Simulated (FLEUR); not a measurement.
**How the Hubbard U moves the magnetism of ErBi**

Two starts of ErBi are run at each rung of the Hubbard U. What moves?

Main program and level: FLEUR MaX-R8.1; PBE with several values of U; all-electron FLAPW, Dirac cores, scalar-relativistic bands.

## (1) The structure

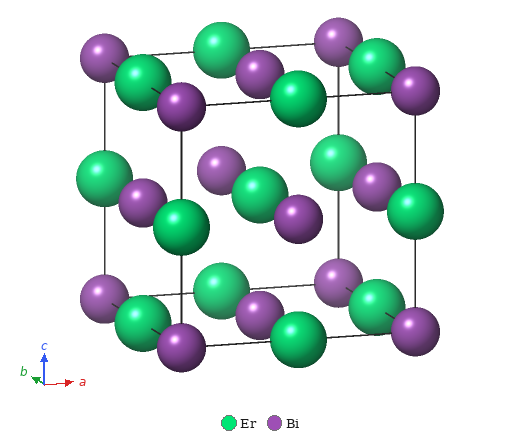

The cell as given, slightly off an axis (erbium green, bismuth purple). This picture shows the conventional cell, with its axes. Some periodic images of atoms are drawn too.

Structure file:

```
Er Bi
1.0
     0.00000    3.09300    3.09300
     3.09300    0.00000    3.09300
     3.09300    3.09300    0.00000
Er Bi
1 1
Direct
  0.50000 0.50000 0.50000
  0.00000 0.00000 0.00000
```

## (2) Rung 1 (U = 1 eV, J = 0.7 eV on Er f), start ferro +

Each rung takes a larger U, to see how far the results hang on a number that is chosen.

inpgen writes inp.xml from crystal.txt; cutoffs, mixing, functional, smearing and local orbitals are then set in the file. The k list default-1 (kpts.xml, not shown) is a Γ-centred 8×8×8 mesh; where the ranks do not divide the number of points, some are split in two of half the weight.

inp.xml reads:

```
<?xml version="1.0" encoding="UTF-8" standalone="no"?>
<fleurInput fleurInputVersion="0.39">
   <comment>
      ErBi
   </comment>
   <calculationSetup>
      <cutoffs Kmax="3.6" Gmax="10.8" GmaxXC="10.8" numbands="0"/>
      <scfLoop itmax="130" minDistance="0.0001" maxIterBroyd="15" imix="Anderson" alpha="0.05" precondParam="0.0" spinf="2.0" sdNocoIR="T"/>
      <coreElectrons ctail="T" frcor="F" kcrel="0" coretail_lmax="0"/>
      <xcFunctional name="pbe" relativisticCorrections="F"/>
      <magnetism jspins="2"/>
      <soc l_soc="F" theta="0.0" phi="0.0" spav="F"/>
      <expertModes spex="0" secvar="F"/>
      <geometryOptimization l_f="F" forcealpha="1.0" forcemix="BFGS" epsdisp="0.00001" epsforce="0.00001"/>
      <ldaU l_linMix="F" mixParam="0.05" spinf="1.0"/>
   </calculationSetup>
   <cell>
      <bzIntegration valenceElectrons="37.0" mode="hist" fermiSmearingEnergy="0.00293995">
         <kPointListSelection listName="default-1"/>
         <xi:include xmlns:xi="http://www.w3.org/2001/XInclude" href="kpts.xml"> </xi:include>
      </bzIntegration>
      <xi:include xmlns:xi="http://www.w3.org/2001/XInclude" href="sym.xml"> </xi:include>
      <bulkLattice scale="1.0">
         <bravaisMatrix>
            <row-1>    0.0000000000000000     5.8449229033877996     5.8449229033877996</row-1>
            <row-2>    5.8449229033877996     0.0000000000000000     5.8449229033877996</row-2>
            <row-3>    5.8449229033877996     5.8449229033877996     0.0000000000000000</row-3>
         </bravaisMatrix>
      </bulkLattice>
   </cell>
   <atomSpecies>
      <species name="Erbium (Er3.001" element="Er" atomicNumber="68">
         <mtSphere radius="2.8" gridPoints="925" logIncrement="0.014"/>
         <atomicCutoffs lmax="10" lnonsphr="8"/>
         <electronConfig flipSpins="F">
            <coreConfig>(1s1/2) (2s1/2) (2p1/2) (2p3/2) (3s1/2) (3p1/2) (3p3/2) (4s1/2) (3d3/2) (3d5/2) (4p1/2) (4p3/2) (4d3/2) (4d5/2)</coreConfig>
            <valenceConfig>(5s1/2) (5p1/2) (5p3/2) (6s1/2) (4f5/2) (4f7/2)</valenceConfig>
            <stateOccupation state="(4f5/2)" spinUp="3.0" spinDown="2.1428571428571"/>
            <stateOccupation state="(4f7/2)" spinUp="4.0" spinDown="2.8571428571429"/>
         </electronConfig>
         <energyParameters s="6" p="6" d="5" f="4"/>
         <ldaU l="3" U="1.0" J="0.7" l_amf="F"/>
         <lo type="SCLO" l="0" n="5" eDeriv="0"/>
         <lo type="SCLO" l="1" n="5" eDeriv="0"/>
      </species>
      <species name="Bismuth (Bi)" element="Bi" atomicNumber="83">
         <mtSphere radius="2.8" gridPoints="925" logIncrement="0.015"/>
         <atomicCutoffs lmax="10" lnonsphr="8"/>
         <electronConfig flipSpins="F">
            <coreConfig>(1s1/2) (2s1/2) (2p1/2) (2p3/2) (3s1/2) (3p1/2) (3p3/2) (4s1/2) (3d3/2) (3d5/2) (4p1/2) (4p3/2) (5s1/2) (4d3/2) (4d5/2) (5p1/2) (5p3/2) (4f5/2) (4f7/2)</coreConfig>
            <valenceConfig>(6s1/2) (5d3/2) (5d5/2) (6p1/2) (6p3/2)</valenceConfig>
            <stateOccupation state="(6p1/2)" spinUp="0.500000" spinDown="0.500000"/>
            <stateOccupation state="(6p3/2)" spinUp="1.000000" spinDown="1.000000"/>
         </electronConfig>
         <energyParameters s="6" p="6" d="6" f="5"/>
         <lo type="SCLO" l="2" n="5" eDeriv="0"/>
      </species>
   </atomSpecies>
   <atomGroups>
      <atomGroup species="Erbium (Er3.001">
         <relPos label="                   1">1.000/2.000 1.000/2.000 1.000/2.000</relPos>
         <force calculate="T" relaxXYZ="TTT"/>
      </atomGroup>
      <atomGroup species="Bismuth (Bi)">
         <relPos label="                   2">.0000000000 .0000000000 .0000000000</relPos>
         <force calculate="T" relaxXYZ="TTT"/>
      </atomGroup>
   </atomGroups>
   <output dos="F" band="F" slice="F">
      <bandDOS minEnergy="-.5*Htr" maxEnergy="0.5*Htr" sigma="0.015" storeEVData="T"/>
      <plotting iplot="0" polar="F">
         <plot TwoD="T" vec1="  1.0  0.0  0.0" vec2="  0.0  1.0  0.0" vec3="  0.0  0.0  1.0" zero="  0.0  0.0  0.0" file="plot"/>
      </plotting>
      <moessbauerParams electricFieldGradient="F" isomerShift="F" coreHyperfine="F" valenceHyperfine="F"/>
   </output>
</fleurInput>
```

crystal.txt reads:

```
ErBi
&input film=F cartesian=F /
0.00000000000  3.09300000000  3.09300000000
3.09300000000  0.00000000000  3.09300000000
3.09300000000  3.09300000000  0.00000000000
1.8897261246
1.0 1.0 1.0

2
68 0.50000000000  0.50000000000  0.50000000000 : 3.001
83 0.00000000000  0.00000000000  0.00000000000

&kpt div1=8 div2=8 div3=8 gamma=T /
```

Launch:

```sh
$ OMP_NUM_THREADS=1 inpgen -f crystal.txt > inpgen.log  # inp.xml is then edited as shown
$ OMP_NUM_THREADS=1 mpirun -n 4 fleur_MPI > fleur.log
```

The program printed:

```text
Welcome to FLEUR        (www.flapw.de)
      MaX-Release 8.1          (www.max-centre.eu)

 ========== k-point set info ==========
 Selected k-point list: default-1
 k-point list type: mesh
 0 x 0 x 0
 Number of k points: 32

 ------------Calculation Setup---------------------------
 Number of MPI-tasks      :            4
 Number of PE/node        :            4
 Number of OMP-threads    :            1
 k-points in parallel     :            4
 pe's per k-point         :            1
 No of k-point loops      :            8
 Eigenvalue solver        :       lapack
 Number of basis functions:          352
 Approximate size of matrices (H+S) per k-point:         0.002 GB
 --------------------------------------------------------
 no density matrix found ... skipping LDA+U
 Reset of history
 Iteration:     1   Distance:      66.52093637 me/bohr^3
 Iteration:     2   Distance:      21.24644804 me/bohr^3
 Iteration:     3   Distance:      16.03647418 me/bohr^3
 Iteration:     4   Distance:      15.16654977 me/bohr^3
 Iteration:     5   Distance:      22.63775871 me/bohr^3
 Iteration:     6   Distance:      22.12591140 me/bohr^3
 Iteration:     7   Distance:      49.11406567 me/bohr^3
 Iteration:     8   Distance:       9.17058704 me/bohr^3
 Iteration:     9   Distance:       8.70881382 me/bohr^3
 Iteration:    10   Distance:       3.78342737 me/bohr^3
[... 14 iterations left out ...]
 Iteration:    25   Distance:       0.00327727 me/bohr^3
 Iteration:    26   Distance:       0.00725405 me/bohr^3
 Iteration:    27   Distance:       0.00364232 me/bohr^3
 Iteration:    28   Distance:       0.00388349 me/bohr^3
 Iteration:    29   Distance:       0.00062122 me/bohr^3
 Iteration:    30   Distance:       0.00015256 me/bohr^3
 Iteration:    31   Distance:       0.00012502 me/bohr^3
 Iteration:    32   Distance:       0.00011813 me/bohr^3
 Iteration:    33   Distance:       0.00012908 me/bohr^3
 Iteration:    34   Distance:       0.00000910 me/bohr^3

 ********************************************************************
 Run finished successfully
 Stop message:
   all done
 ********************************************************************

--- out.xml (last complete iteration) ---
<iteration numberForCurrentRun="   34" overallNumber="   34">
         [... left out ...]
         <bandgap value="0.0000580365" units="eV"/>
         <sumValenceSingleParticleEnergies value="-8.0592400526" units="Htr"/>
         <FermiEnergy value="0.2722223363" units="Htr"/>
         <valenceDensity>
            <mtCharges spin="1">
               <mtCharge atomType="1" total="11.3958342" s="1.0957078" p="3.0193861" d="0.3272837" f="6.9507640"/>
               <mtCharge atomType="2" total="6.7984007" s="0.7765135" p="1.0429592" d="4.9701843" f="0.0067270"/>
            </mtCharges>
            <mtCharges spin="2">
               <mtCharge atomType="1" total="8.8834549" s="1.0911980" p="3.0102954" d="0.2882307" f="4.4910909"/>
               <mtCharge atomType="2" total="6.7682151" s="0.7767268" p="1.0141453" d="4.9689572" f="0.0064619"/>
            </mtCharges>
            <spinDependentCharge spin="1" total="19.7916453" interstitial="1.5974103" mtSpheres="18.1942349"/>
            <spinDependentCharge spin="2" total="17.2083547" interstitial="1.5566848" mtSpheres="15.6516699"/>
            <totalCharge value="37.0000000000"/>
         </valenceDensity>
         [... left out ...]
         <magneticMomentsInMTSpheres units="muBohr">
            <globalMagMoment atomType="1" vec="0.00000   0.00000   2.51238"/>
            <localMagMoment atomType="1" vec="0.00000   0.00000   2.51238"/>
            <globalMagMoment atomType="2" vec="0.00000   0.00000   0.03019"/>
            <localMagMoment atomType="2" vec="0.00000   0.00000   0.03019"/>
         </magneticMomentsInMTSpheres>
         [... left out ...]
         <totalEnergy value="   -34681.3496753103" units="Htr">
            <sumOfEigenvalues value="   -21396.3472136668">
               <coreElectrons value="-21388.2879736143"/>
               <valenceElectrons value="-8.0592400526"/>
            </sumOfEigenvalues>
            <densityCoulombPotentialIntegral value="-60217.1621846694"/>
            <densityEffectivePotentialIntegral value="-61104.4229581949"/>
            <chargeDenXCDenIntegral value="-678.1283507671"/>
            <FockExchangeEnergyValence value="0.0000000000"/>
            <FockExchangeEnergyCore value="0.0000000000"/>
         [... left out ...]
            <dftUCorrection value="-0.0539254309"/>
            <tkbTimesEntropy value="0.0121135655"/>
            <freeEnergy value="-34681.3617888758"/>
            <extrapolationTo0K value="-34681.3557320931"/>
         </totalEnergy>
         [... left out ...]
         <ldaUDensityMatrixConvergence>
            <distance spin="1" distance="0.000000"/>
            <distance spin="2" distance="0.000000"/>
         </ldaUDensityMatrixConvergence>
         <densityConvergence units="me/bohr^3">
            <chargeDensity spin="1" distance="0.0000070698"/>
            <chargeDensity spin="2" distance="0.0000050896"/>
            <overallChargeDensity distance="0.0000083083"/>
            <spinDensity distance="0.0000090964"/>
         </densityConvergence>
      </iteration>
```

Run time: 66 s. Hardware: 4 MPI ranks of Arm Neoverse N1, shared host; peak memory 0.25 GiB; 4.4 min of CPU time.

Spin moment in the muffin-tin sphere by atom:

| atom | spin moment in the muffin-tin sphere (μB) |
| --- | --- |
| Er1 | 2.51 |
| Bi2 | 0.03 |

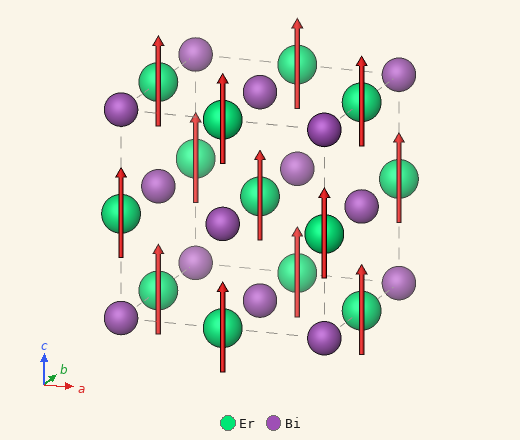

Spin moment in the muffin-tin sphere as arrows, the longest 2.51 μB. Up and down stand for the sign. Arrows give size and sign along the axis of quantisation, drawn up and down the page. Some periodic images of atoms are drawn too.

Numbers from this step:

| Property | Result |
| --- | --- |
| free energy | -943727.9312 eV |
| program's band gap on this mesh (in a metal only a level spacing) | 5.80e-5 eV |
| magnetization | 2.583 μB |
| final state | ferromagnetic |

After 34 cycles the largest moment stands at 2.51 μB.

## (3) Rung 1 (U = 1 eV, J = 0.7 eV on Er f), start antiferro q=(0,1/2,1/2) +-

The second start gives the energy difference between the two end states, the quantity that is followed up the ladder. Its q is in fractions of the primitive cell's reciprocal vectors.

The k list default-1 (kpts.xml, not shown) is a Γ-centred 8×4×8 mesh.

Changes to inp.xml since step 2:

```diff
@@ -17,3 +17,3 @@
    <cell>
-      <bzIntegration valenceElectrons="37.0" mode="hist" fermiSmearingEnergy="0.00293995">
+      <bzIntegration valenceElectrons="74.0" mode="hist" fermiSmearingEnergy="0.00293995">
          <kPointListSelection listName="default-1"/>
@@ -25,4 +25,4 @@
             <row-1>    0.0000000000000000     5.8449229033877996     5.8449229033877996</row-1>
-            <row-2>    5.8449229033877996     0.0000000000000000     5.8449229033877996</row-2>
-            <row-3>    5.8449229033877996     5.8449229033877996     0.0000000000000000</row-3>
+            <row-2>   11.6898458067755993     0.0000000000000000    11.6898458067755993</row-2>
+            <row-3>   11.6898458067755993     5.8449229033877996     5.8449229033877996</row-3>
          </bravaisMatrix>
@@ -39,2 +39,16 @@
             <stateOccupation state="(4f7/2)" spinUp="4.0" spinDown="2.8571428571429"/>
+         </electronConfig>
+         <energyParameters s="6" p="6" d="5" f="4"/>
+         <ldaU l="3" U="1.0" J="0.7" l_amf="F"/>
+         <lo type="SCLO" l="0" n="5" eDeriv="0"/>
+         <lo type="SCLO" l="1" n="5" eDeriv="0"/>
+      </species>
+      <species name="Erbium (Er-3.001" element="Er" atomicNumber="68">
+         <mtSphere radius="2.8" gridPoints="925" logIncrement="0.014"/>
+         <atomicCutoffs lmax="10" lnonsphr="8"/>
+         <electronConfig flipSpins="F">
+            <coreConfig>(1s1/2) (2s1/2) (2p1/2) (2p3/2) (3s1/2) (3p1/2) (3p3/2) (4s1/2) (3d3/2) (3d5/2) (4p1/2) (4p3/2) (4d3/2) (4d5/2)</coreConfig>
+            <valenceConfig>(5s1/2) (5p1/2) (5p3/2) (6s1/2) (4f5/2) (4f7/2)</valenceConfig>
+            <stateOccupation state="(4f5/2)" spinUp="2.1428571428571" spinDown="3.0"/>
+            <stateOccupation state="(4f7/2)" spinUp="2.8571428571429" spinDown="4.0"/>
          </electronConfig>
@@ -60,3 +74,7 @@
       <atomGroup species="Erbium (Er3.001">
-         <relPos label="                   1">1.000/2.000 1.000/2.000 1.000/2.000</relPos>
+         <relPos label="                   1">1.000/2.000 .0000000000 1.000/2.000</relPos>
+         <force calculate="T" relaxXYZ="TTT"/>
+      </atomGroup>
+      <atomGroup species="Erbium (Er-3.001">
+         <relPos label="                   2">1.000/2.000 1.000/2.000 1.000/2.000</relPos>
          <force calculate="T" relaxXYZ="TTT"/>
@@ -64,3 +82,7 @@
       <atomGroup species="Bismuth (Bi)">
-         <relPos label="                   2">.0000000000 .0000000000 .0000000000</relPos>
+         <relPos label="                   3">.0000000000 .0000000000 .0000000000</relPos>
+         <force calculate="T" relaxXYZ="TTT"/>
+      </atomGroup>
+      <atomGroup species="Bismuth (Bi)">
+         <relPos label="                   4">.0000000000 1.000/2.000 .0000000000</relPos>
          <force calculate="T" relaxXYZ="TTT"/>
```

crystal.txt reads:

```
ErBi
&input film=F cartesian=F /
0.00000000000  3.09300000000  3.09300000000
6.18600000000  0.00000000000  6.18600000000
6.18600000000  3.09300000000  3.09300000000
1.8897261246
1.0 1.0 1.0

4
68 0.50000000000  0.00000000000  0.50000000000 : 3.001
68 0.50000000000  0.50000000000  0.50000000000 : -3.001
83 0.00000000000  0.00000000000  0.00000000000
83 0.00000000000  0.50000000000  0.00000000000

&kpt div1=8 div2=4 div3=8 gamma=T /
```

The program printed:

```text
[banner, memory and clock lines left out]
Welcome to FLEUR        (www.flapw.de)
      MaX-Release 8.1          (www.max-centre.eu)

 ========== k-point set info ==========
 Selected k-point list: default-1
 k-point list type: mesh
 0 x 0 x 0
 Number of k points: 80

 [... set-up left out ...]
 no density matrix found ... skipping LDA+U
 Reset of history
 Iteration:     1   Distance:      66.96711768 me/bohr^3
 Iteration:     2   Distance:      20.56370928 me/bohr^3
 Iteration:     3   Distance:      13.73623567 me/bohr^3
 Iteration:     4   Distance:      12.22279537 me/bohr^3
 Iteration:     5   Distance:      18.53496752 me/bohr^3
 Iteration:     6   Distance:      11.95438496 me/bohr^3
 Iteration:     7   Distance:      17.59892344 me/bohr^3
 Iteration:     8   Distance:      46.11943120 me/bohr^3
[... lines left out ...]
[... 33 iterations left out ...]
[... lines left out ...]
 Iteration:    48   Distance:       0.00019770 me/bohr^3
 Iteration:    49   Distance:       0.00017953 me/bohr^3
 Iteration:    50   Distance:       0.00011247 me/bohr^3
 Iteration:    51   Distance:       0.00011617 me/bohr^3
 Iteration:    52   Distance:       0.00015125 me/bohr^3
 Iteration:    53   Distance:       0.00005085 me/bohr^3

 ********************************************************************
 Run finished successfully
 Stop message:
   all done
 ********************************************************************

--- out.xml (last complete iteration) ---
<iteration numberForCurrentRun="   53" overallNumber="   53">
         [... left out ...]
         <bandgap value="0.0004038612" units="eV"/>
         <sumValenceSingleParticleEnergies value="-16.1030233298" units="Htr"/>
         <FermiEnergy value="0.2728291594" units="Htr"/>
         [... left out ...]
         <magneticMomentsInMTSpheres units="muBohr">
            <globalMagMoment atomType="1" vec="0.00000   0.00000   2.48523"/>
            <globalMagMoment atomType="2" vec="0.00000   0.00000  -2.48522"/>
            <globalMagMoment atomType="3" vec="0.00000   0.00000  -0.00288"/>
            <globalMagMoment atomType="4" vec="0.00000   0.00000   0.00288"/>
         </magneticMomentsInMTSpheres>
         [... left out ...]
         <totalEnergy value="   -69362.7001931900" units="Htr">
            <sumOfEigenvalues value="   -42792.6369497544">
               <coreElectrons value="-42776.5339264246"/>
               <valenceElectrons value="-16.1030233298"/>
            </sumOfEigenvalues>
         [... left out ...]
            <freeEnergy value="-69362.7240334289"/>
            <extrapolationTo0K value="-69362.7121133094"/>
         </totalEnergy>
         [... left out ...]
         <ldaUDensityMatrixConvergence>
            <distance spin="1" distance="0.000002"/>
            <distance spin="2" distance="0.000003"/>
         </ldaUDensityMatrixConvergence>
         <densityConvergence units="me/bohr^3">
            <chargeDensity spin="1" distance="0.0000294158"/>
            <chargeDensity spin="2" distance="0.0000385467"/>
            <overallChargeDensity distance="0.0000460090"/>
            <spinDensity distance="0.0000508473"/>
         </densityConvergence>
      </iteration>
```

Run time: 18 min. Hardware: 4 MPI ranks; peak memory 0.55 GiB; 72 min of CPU time.

Spin moment in the muffin-tin sphere by atom:

| atom | spin moment in the muffin-tin sphere (μB) |
| --- | --- |
| Er1 | 2.49 |
| Er2 | -2.49 |
| Bi3 | 0.00 |
| Bi4 | 0.00 |

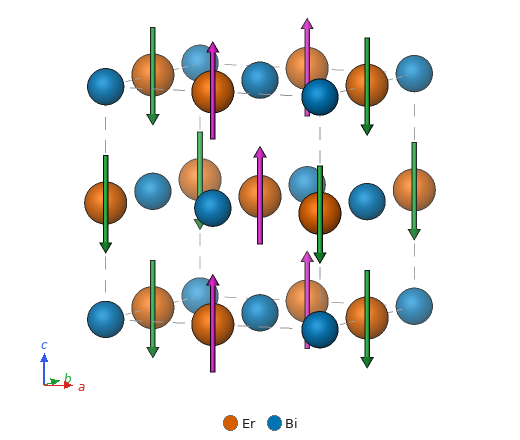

Spin moment in the muffin-tin sphere as arrows, the longest 2.49 μB. Up and down stand for the sign. Arrows give size and sign along the axis of quantisation, drawn up and down the page. The two directions have two colours. Some periodic images of atoms are drawn too.

Read from the output:

| Quantity | Value |
| --- | --- |
| free energy | -1887455.8747 eV |
| program's band gap on this mesh (in a metal only a level spacing) | 4.04e-4 eV |
| magnetization | 0 μB |
| final state | antiferromagnetic |

This start lies -6.2 meV a seeded atom from the first; its largest moment is 2.49 μB.

(Part 1 of 5 ends here.)

[Logs and program files are shortened in this print: banners, set-up blocks, solver, clock and traceback lines can be left out without a mark of their own.]

[Logs are printed without paths, hosts, clocks, repeated set-up lines and the standing remarks that a program may print on its own settings, such as how far it seeks lower states.]

[Hosts, paths, dates, database ids (printed as entryN), source tags and the programs' standing remarks are cut or masked in the printed files.]

[Where a cell is said to come from a database of computed structures, the database is the Materials Project.]
